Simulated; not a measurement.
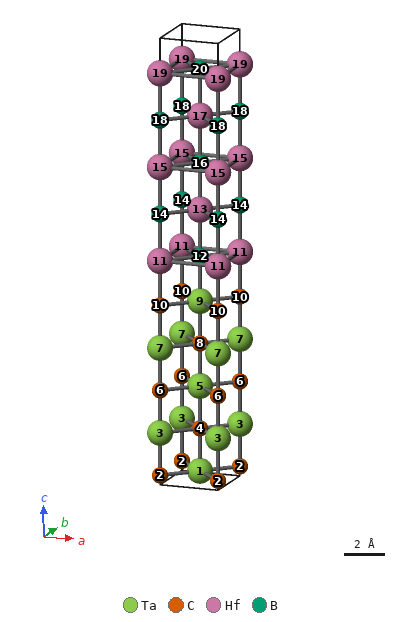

The structure as given in the input (ball-and-stick view of the reduced cell, seen slightly off an axis; atoms are numbered from 1 in the order of the input). An atom can appear more than once, as a periodic image.

# HfTaBC: geometry relaxation (part 1 of 3)

HfTaBC (interface cell, 20 atoms in the cell), computed with DFT PBE, scalar-relativistic, plane waves, PAW, no spin polarisation.

The structure derives from an entry of the Crystallography Open Database. It belongs to a series of runs on one base structure; here: coherent stack. Figures and captions count atoms from 1; the log counts them from 0 in places.

## The input
```yaml
crystal:
  lattice:
    - [3.1644852965, 0.0, 0.0]
    - [0.0, 3.1644852965, 0.0]
    - [15.8236313196, 15.8236313196, 23.5463426598]
  atoms:
    - { symbol: Ta, position: [0.3938183138, 0.3938183138, 0.0212347203] }
    - { symbol: C, position: [0.8938183138, 0.8938183138, 0.0212347203] }
    - { symbol: Ta, position: [0.4186278703, 0.4186278703, 0.1162655726] }
    - { symbol: C, position: [0.9186278703, 0.9186278703, 0.1162655726] }
    - { symbol: Ta, position: [0.4434374269, 0.4434374269, 0.2112964249] }
    - { symbol: C, position: [0.9434374269, 0.9434374269, 0.2112964249] }
    - { symbol: Ta, position: [0.4682469835, 0.4682469835, 0.3063272773] }
    - { symbol: C, position: [0.9682469835, 0.9682469835, 0.3063272773] }
    - { symbol: Ta, position: [0.4930565401, 0.4930565401, 0.4013581296] }
    - { symbol: C, position: [0.9930565401, 0.9930565401, 0.4013581296] }
    - { symbol: Hf, position: [0.4930565401, 0.4930565401, 0.5013581296] }
    - { symbol: B, position: [0.9930565401, 0.9930565401, 0.5013581296] }
    - { symbol: Hf, position: [0.4682469835, 0.4682469835, 0.6063272773] }
    - { symbol: B, position: [0.9682469835, 0.9682469835, 0.6063272773] }
    - { symbol: Hf, position: [0.4434374269, 0.4434374269, 0.7112964249] }
    - { symbol: B, position: [0.9434374269, 0.9434374269, 0.7112964249] }
    - { symbol: Hf, position: [0.4186278703, 0.4186278703, 0.8162655726] }
    - { symbol: B, position: [0.9186278703, 0.9186278703, 0.8162655726] }
    - { symbol: Hf, position: [0.3938183138, 0.3938183138, 0.9212347203] }
    - { symbol: B, position: [0.8938183137, 0.8938183137, 0.9212347203] }
basis:
  ecutwfc: 420
kpoints:
  mp_grid: { grid: [11, 11, 2] }
hamiltonian:
  xc: pbe
scf:
  occupations: { method: gaussian, width: 0.1 }
output:
  forces: true
  stress: true
  eigenvalues: true
  populations: true
  write_density: true
  write_potential: true
  elf: true
  volumetric_format: npy
relax:
  adjacent_minimum: "off"
  f_tol: 0.02
  max_steps: 70
  cell: { fix: [a, b, gamma], stress_tol: 0.15 }
```

Hardware: 2 threads of Intel Xeon @ 2.50GHz (Skylake/Cascade Lake), 16 GiB of memory available, shared host.

Run as:
```bash
dft run input.yaml --threads 2 --pin off --max-ram 5120MiB --backend cpu --events-out ev --progress --plain --runs-dir out
```

## What the program printed
```
Engine: dft, x86_64-unknown-linux-gnu
Pseudopotentials: kind: paw
Pseudopotential: Ta, paw, valence charge 13, recommended cutoff 420 eV (normal), Ta.paw
Pseudopotential: C, paw, valence charge 4, recommended cutoff 420 eV (normal), C.paw
Pseudopotential: Hf, paw, valence charge 26, recommended cutoff 420 eV (normal), Hf.paw
Pseudopotential: B, paw, valence charge 3, recommended cutoff 420 eV (normal), B.paw
Functional definition: PBE
  parameter kappa = 0.804
  parameter beta = 0.06672455060314922
  exchange = pbe_x(kappa = kappa, mu = beta*pi^2/3)
  correlation = pbe_c(beta = beta)
Crystal: 20 atoms, lattice volume = 235.792 Å³
Basis set: ecut = 420 eV, 4615 PW (Γ), exchange–correlation on 48×48×450 points (8 copies of the dense FFT grid, shifted against one another)
Bands: 138, of which v1, the nominal top of the filled ones, is band 115 counted from 1 (114 counted from 0)
Symmetry: 4 space group operations
Space group: C2/m (ITA 12), of the structure as read, at distance tolerance 6.2e-5 Å
k-points: 72 of 242
Non-local potential: Ta, projectors of the file, l = 0: 3, l = 1: 2, l = 2: 2, l = 3: 1
Non-local potential: C, projectors of the file, l = 0: 2, l = 1: 2, l = 2: 1
Non-local potential: Hf, projectors of the file, l = 0: 3, l = 1: 2, l = 2: 2, l = 3: 3
Non-local potential: B, projectors of the file, l = 0: 2, l = 1: 2, l = 2: 1
PAW form: soft (Blöchl's): semilocal exchange-correlation on the pseudo side does not see the compensation charge
PAW one-centre angular grid: Ta, 590 points (default); XC on 64 Gauss nodes
PAW one-centre angular grid: C, 110 points (default); XC on 64 Gauss nodes
PAW one-centre angular grid: Hf, 590 points (default); XC on 64 Gauss nodes
PAW one-centre angular grid: B, 110 points (default); XC on 64 Gauss nodes
Initial density: superposition of atomic densities (neutral atoms: chi_scale 0, normalization atom), corrected by the library's trained network
Initial wavefunctions: pseudopotential atomic-orbital guess
Functional: x = pbe(κ = 0.804, μ = 0.2195149727645171), c = pbe(β = 0.06672455060314922)
SCF iter   1: F=—  HF=-130311.806541 eV  |F-HF|=—  |Δ(HF+E_count)|=         —  Δρ=1.73e-2  dr2=6.45e1  ethr=1.77e-3  ⟨swp⟩=5.0  Hψ=37452  notcnv=0  defer=273
preconditioner: auto → Kerker (q_TF=auto, 2.717 Å⁻¹)  [metal: Δε(μ)=0.003 eV  Ē_g=14.014 eV  σ=0.100 eV  W_gap=0.02  n_scr=72 (ndim 8)  ℏωp=32.4 eV  f_vac=0.000  D(μ)=7.71/eV (n_scr^D=62)]
SCF iter   2: F=—  HF=-130311.235361 eV  |F-HF|=—  |Δ(HF+E_count)|=   5.71e-1  Δρ=9.86e-3  dr2=2.60e1  ethr=1.77e-3  ⟨swp⟩=1.0  Hψ=11448  notcnv=0  defer=308
SCF iter   3: F=—  HF=-130310.935152 eV  |F-HF|=—  |Δ(HF+E_count)|=   3.00e-1  Δρ=4.79e-3  dr2=1.93e-1  ethr=1.77e-3  ⟨swp⟩=2.0  Hψ=9648  notcnv=0  defer=312
SCF iter   4: F=—  HF=-130310.913648 eV  |F-HF|=—  |Δ(HF+E_count)|=   2.15e-2  Δρ=2.50e-3  dr2=9.20e-2  ethr=8.39e-5  ⟨swp⟩=2.0  Hψ=19250  notcnv=0  defer=823
SCF iter   5: F=—  HF=-130310.901775 eV  |F-HF|=—  |Δ(HF+E_count)|=   1.19e-2  Δρ=1.06e-3  dr2=1.65e-1  ethr=4.00e-5  ⟨swp⟩=2.0  Hψ=10543  notcnv=0  defer=823
SCF iter   6: F=—  HF=-130310.899228 eV  |F-HF|=—  |Δ(HF+E_count)|=   2.55e-3  Δρ=3.45e-4  dr2=1.27e-3  ethr=4.00e-5  ⟨swp⟩=1.0  Hψ=8856  notcnv=0  defer=823
SCF iter   7: F=—  HF=-130310.899161 eV  |F-HF|=—  |Δ(HF+E_count)|=   6.69e-5  Δρ=1.29e-4  dr2=5.10e-4  ethr=5.50e-7  ⟨swp⟩=2.1  Hψ=16250  notcnv=0  defer=823
SCF iter   8: F=—  HF=-130310.899162 eV  |F-HF|=—  |Δ(HF+E_count)|=   1.10e-6  Δρ=6.32e-5  dr2=3.71e-5  ethr=2.22e-7  ⟨swp⟩=2.0  Hψ=9859  notcnv=0  defer=823
SCF iter   9: F=—  HF=-130310.899271 eV  |F-HF|=—  |Δ(HF+E_count)|=   1.09e-4  Δρ=1.85e-5  dr2=2.89e-6  ethr=1.62e-8  ⟨swp⟩=2.0  Hψ=16897  notcnv=0  defer=822
SCF iter  10: F=—  HF=-130310.899271 eV  |F-HF|=—  |Δ(HF+E_count)|=   5.54e-7  Δρ=8.34e-6  dr2=5.60e-7  ethr=1.26e-9  ⟨swp⟩=2.0  Hψ=15327  notcnv=0  defer=822
SCF iter  11: F=—  HF=-130310.899271 eV  |F-HF|=—  |Δ(HF+E_count)|=   4.50e-8  Δρ=3.79e-6  dr2=2.13e-7  ethr=2.43e-10  ⟨swp⟩=2.0  Hψ=12394  notcnv=0  defer=822
SCF iter  12: F=-130310.899271 eV  HF=-130310.899271 eV  |F-HF|=1.14e-8  |Δ(HF+E_count)|=   8.02e-9  Δρ=9.79e-7  dr2=1.00e-8  ethr=4.35e-11  ⟨swp⟩=14.4  Hψ=71334  notcnv=0
SCF 1 converged in 12 iterations: F = -130310.899271 eV  dr2 = 1.00e-8
  greatest PAW one-centre occupation: 0.999 electrons in one spin orbital (limit 2), on the Ta atom at site 8 (counted from 0), in its partial waves of l = 0
relax step   1: F+E_penalty+E_count = -130310.89927058 eV  Δ(F+E_penalty+E_count) = +0.000e0 eV  max|allowed force component| = 6.797e-1 eV/Å  Δτ_max = 0.0000 Å  P = +15.952 GPa  Ω = 235.792 Å³  fix = [a, b, gamma]  reactions: a +24.845, b +24.845 GPa; gamma -0.042 GPa/rad  (12 SCF iters, dr2 threshold 1.00e-7 eV, accepted)
Crystal: 20 atoms, lattice volume = 234.435 Å³
Initial density: handed on by an earlier stage of this run
Initial wavefunctions: those handed on with the density
SCF iter   1: F=—  HF=-130311.122473 eV  |F-HF|=—  |Δ(HF+E_count)|=         —  Δρ=1.03e-2  dr2=7.57e0  ethr=3.10e-3  ⟨swp⟩=6.7  Hψ=25119  notcnv=0  defer=111
preconditioner: auto → Kerker (q_TF=auto, 2.720 Å⁻¹)  [metal: Δε(μ)=0.002 eV  Ē_g=13.638 eV  σ=0.100 eV  W_gap=0.01  n_scr=72 (ndim 8)  ℏωp=32.5 eV  f_vac=0.000  D(μ)=8.14/eV (n_scr^D=62)]
SCF iter   2: F=—  HF=-130311.003568 eV  |F-HF|=—  |Δ(HF+E_count)|=   1.19e-1  Δρ=4.72e-3  dr2=1.20e0  ethr=3.10e-3  ⟨swp⟩=1.0  Hψ=11448  notcnv=0  defer=112
SCF iter   3: F=—  HF=-130310.968752 eV  |F-HF|=—  |Δ(HF+E_count)|=   3.48e-2  Δρ=1.65e-3  dr2=6.15e-2  ethr=5.20e-4  ⟨swp⟩=1.0  Hψ=8847  notcnv=0  defer=238
SCF iter   4: F=—  HF=-130310.964967 eV  |F-HF|=—  |Δ(HF+E_count)|=   3.79e-3  Δρ=1.03e-3  dr2=5.12e-3  ethr=2.67e-5  ⟨swp⟩=2.0  Hψ=13794  notcnv=0  defer=238
SCF iter   5: F=—  HF=-130310.962453 eV  |F-HF|=—  |Δ(HF+E_count)|=   2.51e-3  Δρ=3.72e-4  dr2=9.70e-4  ethr=2.22e-6  ⟨swp⟩=2.0  Hψ=16481  notcnv=0  defer=238
SCF iter   6: F=—  HF=-130310.962420 eV  |F-HF|=—  |Δ(HF+E_count)|=   3.29e-5  Δρ=1.27e-4  dr2=3.84e-5  ethr=4.22e-7  ⟨swp⟩=2.0  Hψ=12006  notcnv=0  defer=709
SCF iter   7: F=—  HF=-130310.962421 eV  |F-HF|=—  |Δ(HF+E_count)|=   1.19e-6  Δρ=4.69e-5  dr2=9.17e-6  ethr=1.67e-8  ⟨swp⟩=2.0  Hψ=16797  notcnv=0  defer=719
SCF iter   8: F=—  HF=-130310.962417 eV  |F-HF|=—  |Δ(HF+E_count)|=   4.02e-6  Δρ=2.80e-5  dr2=4.12e-6  ethr=3.99e-9  ⟨swp⟩=2.0  Hψ=16769  notcnv=0  defer=719
SCF iter   9: F=-130310.962416 eV  HF=-130310.962416 eV  |F-HF|=1.45e-7  |Δ(HF+E_count)|=   9.85e-7  Δρ=8.85e-6  dr2=2.11e-7  ethr=8.70e-10  ⟨swp⟩=15.8  Hψ=99165  notcnv=0
SCF 2 converged in 9 iterations: F = -130310.962416 eV  dr2 = 2.11e-7
relax step   2: F+E_penalty+E_count = -130310.96241634 eV  Δ(F+E_penalty+E_count) = -6.315e-2 eV  max|allowed force component| = 3.787e-1 eV/Å  Δτ_max = 0.0618 Å  P = +17.512 GPa  Ω = 234.435 Å³  energy of the carried Pulay correction = +1.836e-3 eV  fix = [a, b, gamma]  reactions: a +25.441, b +25.441 GPa; gamma -0.025 GPa/rad  (9 SCF iters, dr2 threshold 2.00e-6 eV, accepted)
Crystal: 20 atoms, lattice volume = 235.019 Å³
iter 1 solved again at ethr=1.57e-4 eV; its pass at ethr=3.10e-3 eV (dr2=3.61e-1 eV) is discarded
SCF iter   1: F=—  HF=-130310.996964 eV  |F-HF|=—  |Δ(HF+E_count)|=         —  Δρ=3.10e-3  dr2=3.54e-1  ethr=1.57e-4  ⟨swp⟩=2.2  Hψ=31858  notcnv=0
preconditioner: auto → Kerker (q_TF=auto, 2.718 Å⁻¹)  [metal: Δε(μ)=0.002 eV  Ē_g=13.674 eV  σ=0.100 eV  W_gap=0.01  n_scr=72 (ndim 8)  ℏωp=32.5 eV  f_vac=0.000  D(μ)=8.39/eV (n_scr^D=62)]
SCF iter   2: F=—  HF=-130310.987868 eV  |F-HF|=—  |Δ(HF+E_count)|=   9.10e-3  Δρ=1.62e-3  dr2=7.76e-2  ethr=1.54e-4  ⟨swp⟩=1.0  Hψ=9936  notcnv=0
SCF iter   3: F=—  HF=-130310.983943 eV  |F-HF|=—  |Δ(HF+E_count)|=   3.93e-3  Δρ=4.34e-4  dr2=4.26e-3  ethr=3.38e-5  ⟨swp⟩=1.0  Hψ=9937  notcnv=0
SCF iter   4: F=—  HF=-130310.983655 eV  |F-HF|=—  |Δ(HF+E_count)|=   2.87e-4  Δρ=2.98e-4  dr2=4.45e-4  ethr=1.85e-6  ⟨swp⟩=2.0  Hψ=17454  notcnv=0  defer=1
SCF iter   5: F=—  HF=-130310.983526 eV  |F-HF|=—  |Δ(HF+E_count)|=   1.30e-4  Δρ=1.11e-4  dr2=4.77e-5  ethr=1.93e-7  ⟨swp⟩=2.0  Hψ=17545  notcnv=0  defer=1
SCF iter   6: F=—  HF=-130310.983517 eV  |F-HF|=—  |Δ(HF+E_count)|=   8.79e-6  Δρ=3.44e-5  dr2=3.37e-6  ethr=2.07e-8  ⟨swp⟩=2.0  Hψ=13098  notcnv=0  defer=1
SCF iter   7: F=-130310.983516 eV  HF=-130310.983517 eV  |F-HF|=5.98e-7  |Δ(HF+E_count)|=   1.97e-7  Δρ=1.07e-5  dr2=5.68e-7  ethr=8.70e-10  ⟨swp⟩=14.3  Hψ=95685  notcnv=0
SCF 3 converged in 7 iterations: F = -130310.983516 eV  dr2 = 5.68e-7
relax step   3: F+E_penalty+E_count = -130310.98351614 eV  Δ(F+E_penalty+E_count) = -2.110e-2 eV  max|allowed force component| = 5.795e-2 eV/Å  Δτ_max = 0.0233 Å  P = +16.742 GPa  Ω = 235.019 Å³  energy of the carried Pulay correction = +1.045e-3 eV  fix = [a, b, gamma]  reactions: a +25.166, b +25.166 GPa; gamma -0.030 GPa/rad  (7 SCF iters, dr2 threshold 2.00e-6 eV, accepted)
Crystal: 20 atoms, lattice volume = 234.957 Å³
iter 1 solved again at ethr=5.86e-6 eV; its pass at ethr=3.10e-3 eV (dr2=1.35e-2 eV) is discarded
SCF iter   1: F=—  HF=-130310.984979 eV  |F-HF|=—  |Δ(HF+E_count)|=         —  Δρ=7.25e-4  dr2=1.32e-2  ethr=5.86e-6  ⟨swp⟩=1.3  Hψ=29562  notcnv=0
preconditioner: auto → Kerker (q_TF=auto, 2.719 Å⁻¹)  [metal: Δε(μ)=0.007 eV  Ē_g=13.669 eV  σ=0.100 eV  W_gap=0.04  n_scr=72 (ndim 8)  ℏωp=32.5 eV  f_vac=0.000  D(μ)=8.52/eV (n_scr^D=70)]
SCF iter   2: F=—  HF=-130310.984479 eV  |F-HF|=—  |Δ(HF+E_count)|=   4.99e-4  Δρ=3.61e-4  dr2=4.41e-3  ethr=5.72e-6  ⟨swp⟩=1.0  Hψ=9936  notcnv=0
SCF iter   3: F=—  HF=-130310.984298 eV  |F-HF|=—  |Δ(HF+E_count)|=   1.81e-4  Δρ=1.01e-4  dr2=3.05e-4  ethr=1.92e-6  ⟨swp⟩=1.0  Hψ=9937  notcnv=0
SCF iter   4: F=—  HF=-130310.984281 eV  |F-HF|=—  |Δ(HF+E_count)|=   1.73e-5  Δρ=6.61e-5  dr2=6.21e-5  ethr=1.32e-7  ⟨swp⟩=2.0  Hψ=13270  notcnv=0
SCF iter   5: F=—  HF=-130310.984386 eV  |F-HF|=—  |Δ(HF+E_count)|=   1.05e-4  Δρ=3.03e-5  dr2=6.04e-6  ethr=2.70e-8  ⟨swp⟩=2.0  Hψ=16714  notcnv=0
SCF iter   6: F=—  HF=-130310.984385 eV  |F-HF|=—  |Δ(HF+E_count)|=   9.11e-7  Δρ=8.67e-6  dr2=2.87e-7  ethr=2.63e-9  ⟨swp⟩=2.0  Hψ=14145  notcnv=0
SCF iter   7: F=-130310.984385 eV  HF=-130310.984385 eV  |F-HF|=3.97e-8  |Δ(HF+E_count)|=   1.45e-8  Δρ=2.68e-6  dr2=2.18e-8  ethr=9.12e-11  ⟨swp⟩=13.0  Hψ=76505  notcnv=0
SCF 4 converged in 7 iterations: F = -130310.984385 eV  dr2 = 2.18e-8
relax step   4: F+E_penalty+E_count = -130310.98438502 eV  Δ(F+E_penalty+E_count) = -8.689e-4 eV  max|allowed force component| = 2.649e-2 eV/Å  Δτ_max = 0.0057 Å  P = +16.806 GPa  Ω = 234.957 Å³  energy of the carried Pulay correction = +1.129e-3 eV  fix = [a, b, gamma]  reactions: a +25.203, b +25.203 GPa; gamma -0.030 GPa/rad  (7 SCF iters, dr2 threshold 2.10e-7 eV, accepted)
Crystal: 20 atoms, lattice volume = 234.991 Å³
iter 1 solved again at ethr=2.09e-5 eV; its pass at ethr=3.10e-3 eV (dr2=4.82e-2 eV) is discarded
SCF iter   1: F=—  HF=-130310.984938 eV  |F-HF|=—  |Δ(HF+E_count)|=         —  Δρ=6.05e-4  dr2=4.80e-2  ethr=2.09e-5  ⟨swp⟩=1.0  Hψ=29652  notcnv=0
preconditioner: auto → Kerker (q_TF=auto, 2.719 Å⁻¹)  [metal: Δε(μ)=0.003 eV  Ē_g=13.659 eV  σ=0.100 eV  W_gap=0.02  n_scr=72 (ndim 8)  ℏωp=32.5 eV  f_vac=0.000  D(μ)=8.70/eV (n_scr^D=70)]
SCF iter   2: F=—  HF=-130310.984501 eV  |F-HF|=—  |Δ(HF+E_count)|=   4.36e-4  Δρ=2.71e-4  dr2=1.03e-2  ethr=2.09e-5  ⟨swp⟩=1.0  Hψ=9936  notcnv=0
SCF iter   3: F=—  HF=-130310.984372 eV  |F-HF|=—  |Δ(HF+E_count)|=   1.30e-4  Δρ=9.24e-5  dr2=6.97e-4  ethr=4.46e-6  ⟨swp⟩=1.0  Hψ=9936  notcnv=0
SCF iter   4: F=—  HF=-130310.984356 eV  |F-HF|=—  |Δ(HF+E_count)|=   1.60e-5  Δρ=6.04e-5  dr2=4.69e-5  ethr=3.03e-7  ⟨swp⟩=2.0  Hψ=10620  notcnv=0
SCF iter   5: F=—  HF=-130310.984360 eV  |F-HF|=—  |Δ(HF+E_count)|=   4.27e-6  Δρ=2.38e-5  dr2=3.11e-6  ethr=2.04e-8  ⟨swp⟩=2.0  Hψ=12854  notcnv=0
SCF iter   6: F=—  HF=-130310.984477 eV  |F-HF|=—  |Δ(HF+E_count)|=   1.17e-4  Δρ=6.25e-6  dr2=5.23e-7  ethr=1.35e-9  ⟨swp⟩=2.2  Hψ=14519  notcnv=0
SCF iter   7: F=—  HF=-130310.984477 eV  |F-HF|=—  |Δ(HF+E_count)|=   1.18e-8  Δρ=3.42e-6  dr2=5.86e-8  ethr=2.28e-10  ⟨swp⟩=2.0  Hψ=17550  notcnv=0
SCF iter   8: F=-130310.984477 eV  HF=-130310.984477 eV  |F-HF|=1.06e-8  |Δ(HF+E_count)|=   2.56e-8  Δρ=1.69e-6  dr2=1.01e-8  ethr=1.91e-11  ⟨swp⟩=12.2  Hψ=72133  notcnv=0
SCF 5 converged in 8 iterations: F = -130310.984477 eV  dr2 = 1.01e-8
relax step   5: F+E_penalty+E_count = -130310.98447694 eV  Δ(F+E_penalty+E_count) = -9.191e-5 eV  max|allowed force component| = 1.496e-2 eV/Å  Δτ_max = 0.0030 Å  P = +16.774 GPa  Ω = 234.991 Å³  energy of the carried Pulay correction = +1.082e-3 eV  fix = [a, b, gamma]  reactions: a +25.205, b +25.205 GPa; gamma -0.031 GPa/rad  (8 SCF iters, dr2 threshold 4.39e-8 eV, accepted)
Initial wavefunctions: pseudopotential atomic-orbital guess (no wavefunctions were taken with the density)
iter 1 solved again at ethr=8.68e-7 eV; its pass at ethr=3.10e-3 eV (dr2=2.00e-3 eV) is discarded
SCF iter   1: F=—  HF=-130310.983352 eV  |F-HF|=—  |Δ(HF+E_count)|=         —  Δρ=1.25e-5  dr2=7.53e-8  ethr=8.68e-7  ⟨swp⟩=2.5  Hψ=58880  notcnv=0
eigensolver tolerance schedule: the retry pair's looser diagonalisation over-reported the residual by 26516.33 of it (diagonalisation noise at an unbounded share of the residual, at the tolerance the schedule requests for it); recorded, not acted on — ethr = c·dr2/N_el stays at c = 1.0e-1
preconditioner: auto → Kerker (q_TF=auto, 2.719 Å⁻¹)  [metal: Δε(μ)=0.006 eV  Ē_g=13.666 eV  σ=0.100 eV  W_gap=0.03  n_scr=72 (ndim 8)  ℏωp=32.5 eV  f_vac=0.000  D(μ)=8.54/eV (n_scr^D=70)]
SCF iter   2: F=—  HF=-130310.983474 eV  |F-HF|=—  |Δ(HF+E_count)|=   1.22e-4  Δρ=7.53e-6  dr2=5.43e-8  ethr=3.27e-11  ⟨swp⟩=4.0  Hψ=26561  notcnv=0
SCF iter   3: F=—  HF=-130310.983474 eV  |F-HF|=—  |Δ(HF+E_count)|=   2.18e-8  Δρ=4.05e-6  dr2=1.08e-8  ethr=2.36e-11  ⟨swp⟩=2.0  Hψ=14304  notcnv=0
SCF iter   4: F=-130310.983474 eV  HF=-130310.983474 eV  |F-HF|=1.56e-9  |Δ(HF+E_count)|=   1.25e-8  Δρ=6.24e-7  dr2=1.39e-9  ethr=1.00e-12  ⟨swp⟩=7.6  Hψ=68114  notcnv=0
SCF 6 converged in 4 iterations: F = -130310.983474 eV  dr2 = 1.39e-9
relax step   6: F+E_penalty+E_count = -130310.98347431 eV  Δ(F+E_penalty+E_count) = +1.003e-3 eV  max|allowed force component| = 1.493e-2 eV/Å  Δτ_max = 0.0000 Å  P = +16.769 GPa  Ω = 234.991 Å³  fix = [a, b, gamma]  reactions: a +25.209, b +25.209 GPa; gamma -0.031 GPa/rad  stress off target by 1.09e-1 GPa on what of the cell is left free  SCF on the basis re-selected at this cell (its energy is not comparable with the rows above)  (4 SCF iters)
```

The PBE cell relaxation behind this (20 atoms in its input) took 9 min on 2 threads of Intel Xeon Platinum 8259CL (Skylake/Cascade Lake). The machine was shared, so the time is rough. The program was a development build.
